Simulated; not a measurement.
## CaAlSiH: single-point calculation

CaAlSiH (P3m1, 4 atoms in the cell), computed with DFT, r2SCAN, PAW with the program's default frozen-core files, scalar-relativistic; levels and slopes on a fine mesh, no spin polarisation.

The structure derives from a Materials Project entry. Figures and captions count atoms from 1; the log counts them from 0 in places.

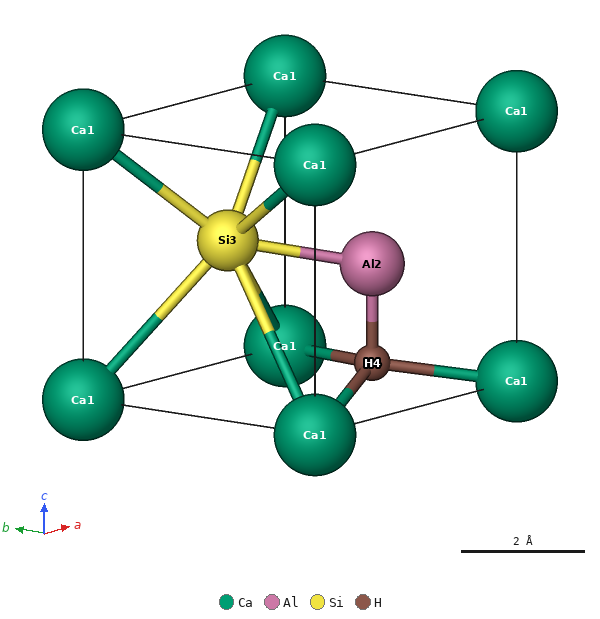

*The input geometry (ball-and-stick view of the cell of the calculation, seen at an oblique angle; atoms are numbered from 1 in the order of the input).*

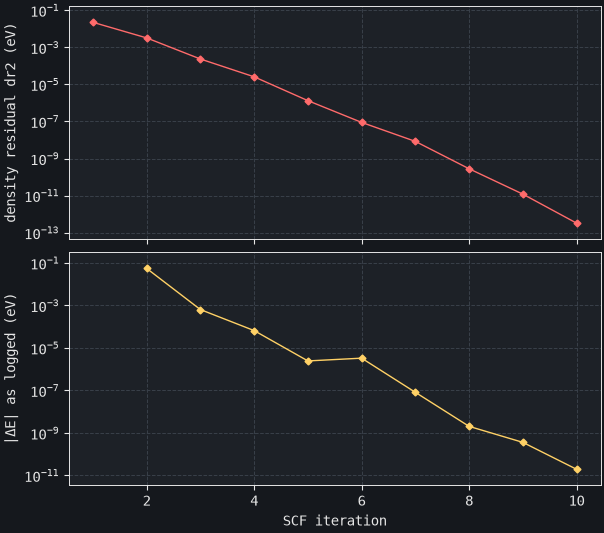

*Convergence of the self-consistent field: density residual dr2 and size of the energy change against the SCF iteration.*

The residual falls at every step.

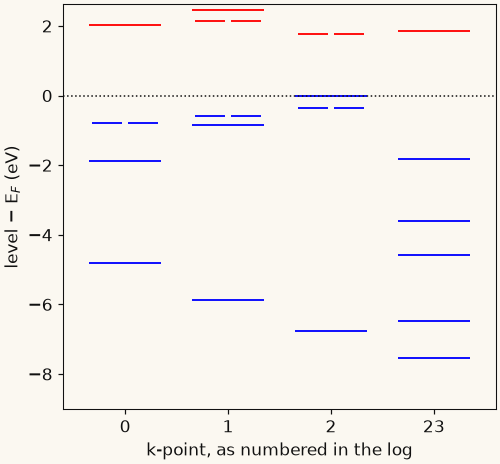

*Kohn–Sham levels near the Fermi level (dotted) at the few k-points that the log prints; levels within 0.02 eV of each other stand side by side.*

Among these points the highest filled and lowest empty levels are 1.78 eV apart; the gap on the full mesh, 0.64 eV, has an edge at a point that isn't printed.

The input and output of the run follow.

## The input
```yaml
crystal:
  lattice:
    - [4.12592452742, 0.0, 0.0]
    - [-2.06296226371, 3.57315545484, 0.0]
    - [0.0, 0.0, 4.73169449631]
  atoms:
    - { symbol: Ca, position: [0.0, 0.0, 0.997588059896] }
    - { symbol: Al, position: [0.666666666667, 0.333333333333, 0.455327481963] }
    - { symbol: Si, position: [0.333333333333, 0.666666666667, 0.564624108156] }
    - { symbol: H, position: [0.666666666667, 0.333333333333, 0.089160349986] }
kpoints:
  mp_grid: { grid: [6, 6, 4] }
scf:
  occupations: { method: fixed }
hamiltonian:
  xc: r2scan
  pseudopotentials: { kind: paw }
output:
  forces: true
  stress: true
  eigenvalues: true
  eigenstates:
    nscf_kmesh: { grid: [10, 10, 6] }
    de_dk: true
    e_range: [-9, 10.63797364721]
checkpoint:
  write: ck
  write_wavefunctions: false
```

Run as:
```bash
dft run input.yaml --threads 1 --pin off --max-ram 3072MiB --backend cpu --events-out ev --progress --plain --runs-dir out
```

## The program's output
```
Engine: dft, aarch64-unknown-linux-gnu
Pseudopotentials: kind: paw
Pseudopotential: Ca, paw, valence charge 10, recommended cutoff 500 eV (meta_gga), Ca.paw
Pseudopotential: Al, paw, valence charge 3, recommended cutoff 500 eV (meta_gga), Al.paw
Pseudopotential: Si, paw, valence charge 4, recommended cutoff 500 eV (meta_gga), Si.paw
Pseudopotential: H, paw, valence charge 1, recommended cutoff 500 eV (meta_gga), H.paw
Functional definition: r2SCAN
  parameter k0 = 0.174
  parameter k1 = 0.065
  parameter a1 = 4.9479
  exchange = r2scan_x(k0 = k0, k1 = k1, a1 = a1)
  correlation = r2scan_c
Crystal: 4 atoms, lattice volume = 69.757 Å³
Basis set: ecut = 500 eV, 1811 PW (Γ), exchange–correlation on 128×128×144 points (64 copies of the dense FFT grid, shifted against one another)
Bands: 13, of which v1, the nominal top of the filled ones, is band 9 counted from 1 (8 counted from 0)
Symmetry: 6 space group operations
Space group: P3m1 (ITA 156), of the structure as read, at distance tolerance 4.1e-5 Å
k-points: 24 of 144 (time reversal used)
Non-local potential: Ca, projectors of the file, l = 0: 3, l = 1: 2, l = 2: 2
Non-local potential: Al, projectors of the file, l = 0: 2, l = 1: 2, l = 2: 1
Non-local potential: Si, projectors of the file, l = 0: 2, l = 1: 2, l = 2: 2
Non-local potential: H, projectors of the file, l = 0: 2, l = 1: 1
PAW form: soft (Blöchl's): semilocal exchange-correlation on the pseudo side does not see the compensation charge
PAW frozen core: Ca, regenerated for the run's functional (the file was generated under x = pbe(κ = 0.804, μ = 0.2195149727645171), c = pbe(β = 0.06672455060314922))
PAW frozen core: Al, regenerated for the run's functional (the file was generated under x = pbe(κ = 0.804, μ = 0.2195149727645171), c = pbe(β = 0.06672455060314922))
PAW frozen core: Si, regenerated for the run's functional (the file was generated under x = pbe(κ = 0.804, μ = 0.2195149727645171), c = pbe(β = 0.06672455060314922))
PAW one-centre angular grid: Ca, 302 points (default); XC on 160 Gauss nodes
PAW one-centre angular grid: Al, 302 points (default); XC on 160 Gauss nodes
PAW one-centre angular grid: Si, 302 points (default); XC on 160 Gauss nodes
PAW one-centre angular grid: H, 302 points (default); XC on 160 Gauss nodes
Initial density: superposition of atomic densities (neutral atoms: chi_scale 0, normalization atom), corrected by the library's trained network
Initial wavefunctions: pseudopotential atomic-orbital guess
Functional: x = r2scan, c = r2scan; τ floored in thin density (d = 2e-4 eV/Å³)
SCF iter   1: F=—  HF=-3018.912027 eV  |F-HF|=—  |Δ(HF+E_count)|=         —  Δρ=5.40e-3  dr2=2.25e-2  dr2_τ=1.61e-2  ethr=1.77e-3  ⟨swp⟩=4.9  Hψ=1740  notcnv=0  defer=31
preconditioner: auto → none  [insulator: Δε(μ)=0.611 eV  Ē_g=7.381 eV  n_scr=8 (ndim 8)  ℏωp=14.1 eV  f_vac=0.000  ε∞_Penn≈4.6]
SCF iter   2: F=—  HF=-3018.967406 eV  |F-HF|=—  |Δ(HF+E_count)|=   5.54e-2  Δρ=2.29e-3  dr2=3.23e-3  dr2_τ=1.71e-4  ethr=1.25e-4  ⟨swp⟩=3.0  Hψ=792  notcnv=0  defer=48
SCF iter   3: F=—  HF=-3018.968048 eV  |F-HF|=—  |Δ(HF+E_count)|=   6.42e-4  Δρ=5.90e-4  dr2=2.35e-4  dr2_τ=2.78e-5  ethr=1.80e-5  ⟨swp⟩=2.1  Hψ=456  notcnv=0  defer=48
SCF iter   4: F=—  HF=-3018.968114 eV  |F-HF|=—  |Δ(HF+E_count)|=   6.59e-5  Δρ=1.38e-4  dr2=2.57e-5  dr2_τ=7.50e-7  ethr=1.31e-6  ⟨swp⟩=2.3  Hψ=491  notcnv=0  defer=47
SCF iter   5: F=—  HF=-3018.968112 eV  |F-HF|=—  |Δ(HF+E_count)|=   2.46e-6  Δρ=4.41e-5  dr2=1.33e-6  dr2_τ=7.28e-8  ethr=1.43e-7  ⟨swp⟩=2.4  Hψ=449  notcnv=0  defer=36
SCF iter   6: F=—  HF=-3018.968115 eV  |F-HF|=—  |Δ(HF+E_count)|=   3.32e-6  Δρ=1.41e-5  dr2=8.91e-8  dr2_τ=9.27e-9  ethr=7.41e-9  ⟨swp⟩=2.3  Hψ=452  notcnv=0  defer=17
SCF iter   7: F=—  HF=-3018.968115 eV  |F-HF|=—  |Δ(HF+E_count)|=   8.20e-8  Δρ=3.13e-6  dr2=8.41e-9  dr2_τ=3.68e-10  ethr=4.95e-10  ⟨swp⟩=2.0  Hψ=432  notcnv=0  defer=17
SCF iter   8: F=—  HF=-3018.968115 eV  |F-HF|=—  |Δ(HF+E_count)|=   2.05e-9  Δρ=7.41e-7  dr2=2.80e-10  dr2_τ=1.17e-11  ethr=4.67e-11  ⟨swp⟩=2.0  Hψ=432  notcnv=0  defer=17
SCF iter   9: F=—  HF=-3018.968115 eV  |F-HF|=—  |Δ(HF+E_count)|=  3.62e-10  Δρ=1.60e-7  dr2=1.20e-11  dr2_τ=9.75e-13  ethr=1.55e-12  ⟨swp⟩=2.0  Hψ=432  notcnv=0  defer=17
SCF iter  10: F=-3018.968115 eV  HF=-3018.968115 eV  |F-HF|=9.09e-13  |Δ(HF+E_count)|=  1.96e-11  Δρ=2.78e-8  dr2=3.26e-13  dr2_τ=3.20e-14  ethr=1.00e-12  ⟨swp⟩=9.2  Hψ=2260  notcnv=0
SCF 1 converged in 10 iterations: F = -3018.968115 eV  dr2 = 3.26e-13
  greatest PAW one-centre occupation: 0.994 electrons in one spin orbital (limit 2), on the Ca atom at site 0 (counted from 0), in its partial waves of l = 0
NSCF: frozen V_eff on 72 k-points
SCF converged after 10 iterations
Free energy (F): -3018.968115 eV
Harris-Foulkes:  -3018.968115 eV  (|F-HF|=9.09e-13)
Internal energy: -3018.968115 eV  (E = F + TS)
E sigma→0 (E₀):  -3018.968115 eV
Fermi energy:    6.743618 eV
--- Per-component energies (eV) ---
  E_band       = -146.299371
  E_kinetic    = 355.198245
  E_local      = -827.025841  (includes V_loc(G=0)·N_el)
  E_nonlocal   = 99.680626
  E_hartree    = 283.047593
  E_xc         = -234.408683
  E_vxc        = -287.450181  (∫ρ·V_xc dr)
  E_paw        = -1857.169138  (= ΣΔE_a)
  E_vpaw       = -68.005691  (= ΣTr[D̂ρ^β])
  E_aug_tail   = -0.000442  (compensation charges beyond the density's cutoff)
  E_vtau       = 15.208721  (kinetic-family band-sum trace: ∫τ·v_τ [+ j·A + Jᵃ·Aᵃ] dr)
  E_ewald      = -837.933269
  E_core_change = -0.357206  (= ΣΔE_core)
  E_smearing   = -0.000000  (= −TS)
  E_closure    = 0.000000  (closes the sum)
  Σ components = -3018.968115   (vs F -3018.968115, Δ=0.00e0)
--- Forces (eV/Å), atoms counted from 1 ---
  atom   1  Ca     0.00000000     0.00000000     0.00405718
  atom   2  Al     0.00000000     0.00000000     0.00802555
  atom   3  Si     0.00000000    -0.00000000    -0.00885272
  atom   4  H      0.00000000    -0.00000000    -0.00314892
  max |Σ_I F_I| component: 8.11e-5 eV/Å
--- Stress (GPa, compression-positive) ---
        0.042041       0.000000      -0.000000
        0.000000       0.042041      -0.000000
       -0.000000      -0.000000      -0.089078
  P = ⅓ Tr σ = -0.0017 GPa (-0.017 kbar)
--- Band table (eV; the first three rows and the last of 24) ---
  k-point 0: bands = ["-36.1751", "-16.3616", "-16.2588", "-16.2588", "-3.5903", "1.9375", "4.8559", "5.9655", "5.9655", "8.7772", "9.6969", "9.6969", "10.6246"]
  k-point 1: bands = ["-36.1749", "-16.3704", "-16.2583", "-16.2583", "-3.3100", "0.8729", "5.8852", "6.1577", "6.1577", "8.8944", "8.8944", "9.2128", "10.1396"]
  k-point 2: bands = ["-36.1747", "-16.3791", "-16.2577", "-16.2577", "-2.9357", "-0.0141", "6.3978", "6.3978", "6.7436", "8.5214", "8.5214", "9.4094", "9.4094"]
  k-point 23: bands = ["-36.1691", "-16.3599", "-16.3174", "-16.3062", "-0.7948", "0.2551", "2.1476", "3.1413", "4.9133", "8.6043", "10.8065", "11.2139", "11.3290"]
--- Fermi surface from the table of eigenstates not read: on its mesh, or on one of the eight of every second point, the electrons fill whole bands (an insulator's do; a metal wants a denser output.eigenstates.nscf_kmesh) ---
```

## Key numbers

- outcome: converged
- space group (tolerance 0.01 Å): P3m1 (156)
- electrons treated: 18
- free energy: −3018.9681 eV
- Fermi energy: 6.744 eV
- gap on the k-point mesh: 0.64 eV
- pressure: 0.00 GPa
- largest force (length of the vector): 0.009 eV/Å
- hardware: 1 thread of Arm Neoverse V1, 24 GiB of memory available, shared host
- wall time: 20 s
- peak memory: 0.48 GiB
